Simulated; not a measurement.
# Lu on the In site in ZnIn₂S₄: how the atoms around it move

Lu on the In site in ZnIn₂S₄, a crystal with space group Fd3̄m: charge state +1, in a supercell of 56 atoms whose total spin moment was set to 1 μB. The atoms were relaxed with PBEsol.

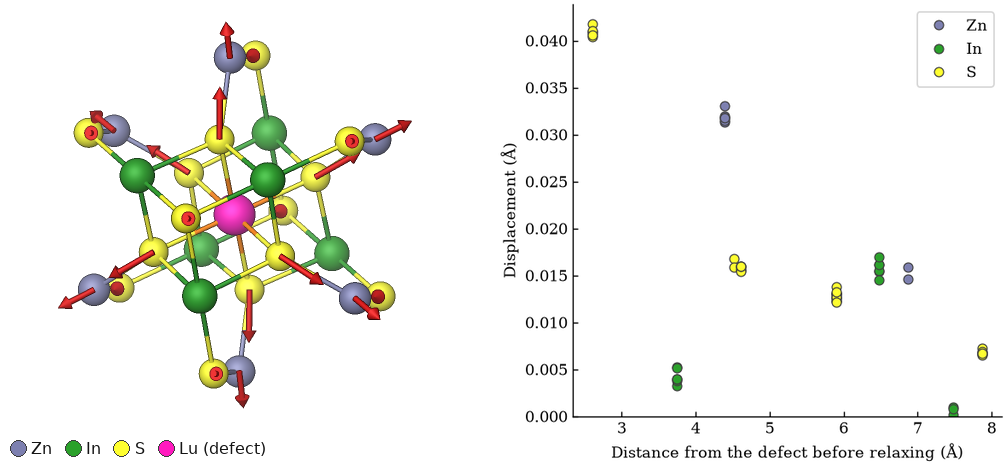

Left: the surroundings of the defect before relaxing, with arrows 36 times as long as the displacements. Right: how far each other atom moves.

The nearest neighbours of the Lu atom are six S. Their distance from it grows from 2.61 to 2.64 Å on average. The largest displacement of another atom is 0.04 Å; beyond 5.3 Å, half the shortest distance between a defect and its periodic image, no atom moves by more than 0.02 Å.

Measured cost: 4.5 min on 4 threads of Arm Neoverse V2, shared host (relaxation of atoms, PBEsol, spin-polarised, LuZn8In15S32, 56 atoms, charge +1, k-mesh 1×1×1, cutoff 420 eV).
